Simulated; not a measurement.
# Ge2NH (triplet): geometry optimisation

Where does this start of Ge2NH (triplet) end when it is relaxed?

Computed with an electronic-structure code, Gaussian basis. Level: UKS PBE0/def2-TZVP.

## Step 1: The starting structure

4 atoms, charge 0, spin multiplicity 3.

Atoms are counted from 1 here; the program's logs count them from 0.

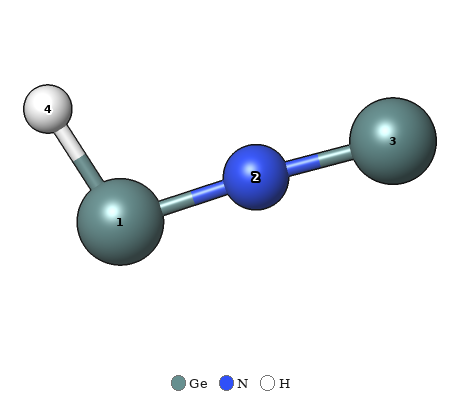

The starting geometry (germanium teal, nitrogen blue, hydrogen white); atoms are numbered from 1 in the order of the file.

Geometry (Å):

```
Ge   -1.1290   -0.5327   -0.0023
N     0.5841   -0.2884   -0.0021
Ge    2.2946   -0.1485   -0.0006
H    -1.7497    0.9696    0.0050
```

The start was built by rule and, where that kept it together, relaxed with GFN2-xTB. Sticks and bond lists go by distance. No spin-orbit coupling is included. 

## Step 2: Relaxation

Contents of in.yaml:

```yaml
crystal:
  periodic: [false, false, false]
  atoms:
    - {symbol: Ge, position_ang: [-1.129012, -0.532708, -0.002344]}
    - {symbol: N, position_ang: [0.584102, -0.288368, -0.002050]}
    - {symbol: Ge, position_ang: [2.294594, -0.148480, -0.000583]}
    - {symbol: H, position_ang: [-1.749683, 0.969555, 0.004976]}
basis:
  gaussian: {orbitals: def2-TZVP}
magnetization: {spin_polarized: true, initial_magnetization: 2}
hamiltonian: {xc: pbe0}
relax: {f_tol: 0.004, max_steps: 80}
```

On the command line:

```bash
> dft run in.yaml --threads 1 --pin off --events-out ev --progress --plain --max-ram 2176MiB
```

The log of the run:

```text
Functional definition: PBE0
  name "PBE0"
  cite "Adamo & Barone, J. Chem. Phys. 110, 6158 (1999) doi:10.1063/1.478522"
  cite "Perdew, Burke & Ernzerhof, Phys. Rev. Lett. 77, 3865 (1996) doi:10.1103/PhysRevLett.77.3865"
  parent pbe
  parameter a = 0.25
  parameter kappa = 0.804
  parameter beta = 0.06672455060314922
  exchange = (1 - a)*pbe_x(kappa = kappa, mu = beta*pi^2/3) + a*exact_x
  correlation = pbe_c(beta = beta)
1001 factors; their error is unknown
mean field evaluation 1: about -114512.6293 eV, gradient 5.4e1 eV
mean field evaluation 2: about -114428.9008 eV, gradient 1.1e2 eV
mean field evaluation 4: about -114522.6599 eV, gradient 1.7e1 eV
mean field evaluation 8: about -114524.2939 eV, gradient 2.7e-1 eV
mean field evaluation 16: about -114524.8477 eV, gradient 7.7e-4 eV
mean field -114524.84766993 eV, -4208.7105241401 hartree, gradient 2.7e-5 eV, S^2 2.031398; 2 other end points of the search recorded, 0 dependent functions left out
the calculation of the forces begins
reference -114524.84769398 eV, -4208.7105250237 hartree; 37, 35 occupied and 96, 98 virtual orbitals, 1001 factors
relax step   1: F+E_penalty+E_count = -114524.84766993 eV  Δ(F+E_penalty+E_count) = +0.000e0 eV  max|allowed force component| = 1.087e0 eV/Å  Δτ_max = 0.0000 Å  (48 SCF iters, accepted)
these checks for a lower state are left out or cut short: starts, cluster_reference, orbital_swaps, neighbouring_geometries, increment
1001 factors; their error is unknown
mean field evaluation 32: about -114524.9483 eV, gradient 2.9e-5 eV
mean field -114524.94831861 eV, -4208.7142229108 hartree, gradient 2.9e-5 eV, S^2 2.031135; 0 other end points of the search recorded, 0 dependent functions left out
the calculation of the forces begins
reference -114524.94834288 eV, -4208.7142238027 hartree; 37, 35 occupied and 96, 98 virtual orbitals, 1001 factors
relax step   2: F+E_penalty+E_count = -114524.94831861 eV  Δ(F+E_penalty+E_count) = -1.006e-1 eV  max|allowed force component| = 5.251e-1 eV/Å  Δτ_max = 0.1774 Å  (41 SCF iters, accepted)
these checks for a lower state are left out or cut short: starts, cluster_reference, orbital_swaps, neighbouring_geometries, increment
1001 factors; their error is unknown
mean field -114524.95781009 eV, -4208.7145717165 hartree, gradient 1.1e-5 eV, S^2 2.029949; 0 other end points of the search recorded, 0 dependent functions left out
the calculation of the forces begins
reference -114524.95783435 eV, -4208.7145726077 hartree; 37, 35 occupied and 96, 98 virtual orbitals, 1001 factors
relax step   3: F+E_penalty+E_count = -114524.95781009 eV  Δ(F+E_penalty+E_count) = -9.491e-3 eV  max|allowed force component| = 3.089e-1 eV/Å  Δτ_max = 0.0184 Å  (44 SCF iters, accepted)
these checks for a lower state are left out or cut short: starts, cluster_reference, orbital_swaps, neighbouring_geometries, increment
1001 factors; their error is unknown
mean field -114524.95979261 eV, -4208.7146445724 hartree, gradient 1.6e-5 eV, S^2 2.028743; 0 other end points of the search recorded, 0 dependent functions left out
the calculation of the forces begins
reference -114524.95981685 eV, -4208.7146454635 hartree; 37, 35 occupied and 96, 98 virtual orbitals, 1001 factors
relax step   4: F+E_penalty+E_count = -114524.95979261 eV  Δ(F+E_penalty+E_count) = -1.983e-3 eV  max|allowed force component| = 7.306e-2 eV/Å  Δτ_max = 0.0082 Å  (42 SCF iters, accepted)
these checks for a lower state are left out or cut short: starts, cluster_reference, orbital_swaps, neighbouring_geometries, increment
1001 factors; their error is unknown
mean field -114524.96176305 eV, -4208.7147169848 hartree, gradient 2.4e-5 eV, S^2 2.028511; 0 other end points of the search recorded, 0 dependent functions left out
the calculation of the forces begins
reference -114524.96178723 eV, -4208.7147178734 hartree; 37, 35 occupied and 96, 98 virtual orbitals, 1001 factors
relax step   5: F+E_penalty+E_count = -114524.96176305 eV  Δ(F+E_penalty+E_count) = -1.970e-3 eV  max|allowed force component| = 4.680e-2 eV/Å  Δτ_max = 0.0315 Å  (41 SCF iters, accepted)
these checks for a lower state are left out or cut short: starts, cluster_reference, orbital_swaps, neighbouring_geometries, increment
1001 factors; their error is unknown
mean field -114524.96230952 eV, -4208.7147370671 hartree, gradient 2.5e-5 eV, S^2 2.028792; 0 other end points of the search recorded, 0 dependent functions left out
the calculation of the forces begins
reference -114524.96233362 eV, -4208.7147379529 hartree; 37, 35 occupied and 96, 98 virtual orbitals, 1001 factors
relax step   6: F+E_penalty+E_count = -114524.96230952 eV  Δ(F+E_penalty+E_count) = -5.465e-4 eV  max|allowed force component| = 1.850e-2 eV/Å  Δτ_max = 0.0263 Å  (39 SCF iters, accepted)
these checks for a lower state are left out or cut short: starts, cluster_reference, orbital_swaps, neighbouring_geometries, increment
1001 factors; their error is unknown
mean field evaluation 64: about -114524.9619 eV, gradient 3.2e-5 eV
mean field -114524.96189774 eV, -4208.7147219345 hartree, gradient 1.0e-5 eV, S^2 2.028433; 0 other end points of the search recorded, 0 dependent functions left out
the calculation of the forces begins
reference -114524.96192182 eV, -4208.7147228196 hartree; 37, 35 occupied and 96, 98 virtual orbitals, 1001 factors
relax step   7: F+E_penalty+E_count = -114524.96189774 eV  Δ(F+E_penalty+E_count) = +4.118e-4 eV  max|allowed force component| = 1.231e-1 eV/Å  Δτ_max = 0.0053 Å  (40 SCF iters, rejected (line search))
these checks for a lower state are left out or cut short: starts, cluster_reference, orbital_swaps, neighbouring_geometries, increment
1001 factors; their error is unknown
mean field -114524.96232521 eV, -4208.7147376440 hartree, gradient 2.3e-5 eV, S^2 2.028819; 0 other end points of the search recorded, 0 dependent functions left out
the calculation of the forces begins
reference -114524.96234931 eV, -4208.7147385295 hartree; 37, 35 occupied and 96, 98 virtual orbitals, 1001 factors
relax step   8: F+E_penalty+E_count = -114524.96232521 eV  Δ(F+E_penalty+E_count) = -1.570e-5 eV  max|allowed force component| = 3.276e-4 eV/Å  Δτ_max = 0.0014 Å  (33 SCF iters, accepted)
1001 factors; their error is unknown
mean field evaluation 96: about -114524.9623 eV, gradient 2.6e-5 eV
mean field -114524.96232521 eV, -4208.7147376440 hartree, gradient 2.3e-5 eV, S^2 2.028819; 3 other end points of the search recorded, 0 dependent functions left out
the calculation of the forces begins
reference -114524.96234931 eV, -4208.7147385295 hartree; 37, 35 occupied and 96, 98 virtual orbitals, 1001 factors
Total energy: -114524.96234931 eV, -4208.7147385295 hartree
Atom 0 at    -1.078744    -0.402201    -0.001898 Å, force    -0.000075     0.000054    -0.000078 eV/Å
Atom 1 at     0.666401    -0.206671    -0.001173 Å, force     0.000044     0.000328     0.000213 eV/Å
Atom 2 at     2.364593    -0.282364    -0.001505 Å, force    -0.000218    -0.000140    -0.000113 eV/Å
Atom 3 at    -1.952249     0.891234     0.004575 Å, force     0.000249    -0.000242    -0.000023 eV/Å
Dipole moment:     0.103391    -0.033526    -0.000104 e Å
```

Wall time 97 s (1 thread of Arm Neoverse V1, shared host); peak memory 0.4 GiB.

Relaxation path:

```tsv
step	energy from step 1 (eV)	largest force component (eV/Å)
1	0.0000	1.0872
2	-0.1006	0.5251
3	-0.1101	0.3089
4	-0.1121	0.0731
5	-0.1141	0.0468
6	-0.1146	0.0185
7	-0.1142	0.1231
8	-0.1147	0.0003
```

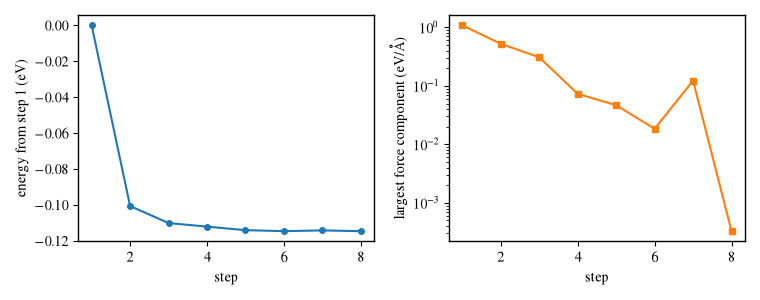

Energy and force, step by step.

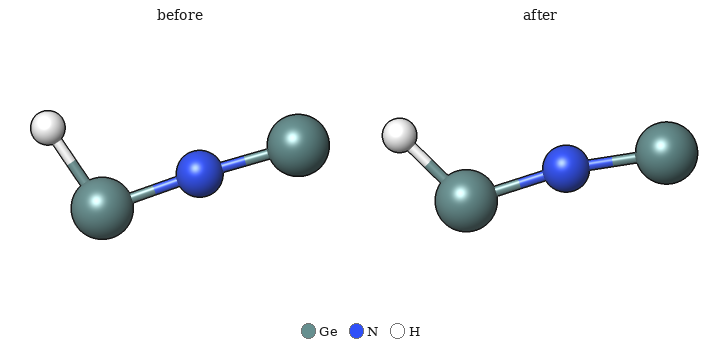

Before and after, at one scale.

Distances of close pairs at the start and the end, largest changes first:

```tsv
bond	before (Å)	after (Å)	change (Å)
Ge1–H4	1.625	1.561	-0.065
Ge1–N2	1.730	1.756	+0.026
N2–Ge3	1.716	1.700	-0.016
```

Mulliken charges at the end point, from the report:

```tsv
atom	value (e)
Ge1	0.12
N2	-0.43
Ge3	0.25
H4	0.06
```

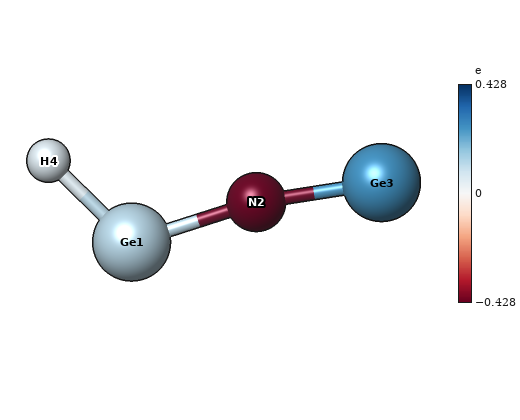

Mulliken charges at the end point, from the report, as colours on the atoms.

At the end: Bond lengths: Ge1–N2 1.756 Å, Ge1–H4 1.561 Å, N2–Ge3 1.700 Å. Angles: N2–Ge1–H4 117.6°, Ge1–N2–Ge3 171.1°.

## Step 3: Outcome

| quantity | value |
| --- | --- |
| steps | 8 |
| energy gained | 0.115 eV |
| shift from the start (rms) | 0.160 Å |
| total energy | -114524.9623 eV |
| dipole moment | 0.52 D |
| ⟨S²⟩ | 2.029 |

In words: The bonds of the start are those of the end. Ge1–H4 went from 1.625 to 1.561 Å. No vibrations were run, so this is a stationary point, not a proven minimum, and this spin need not be the ground state's.
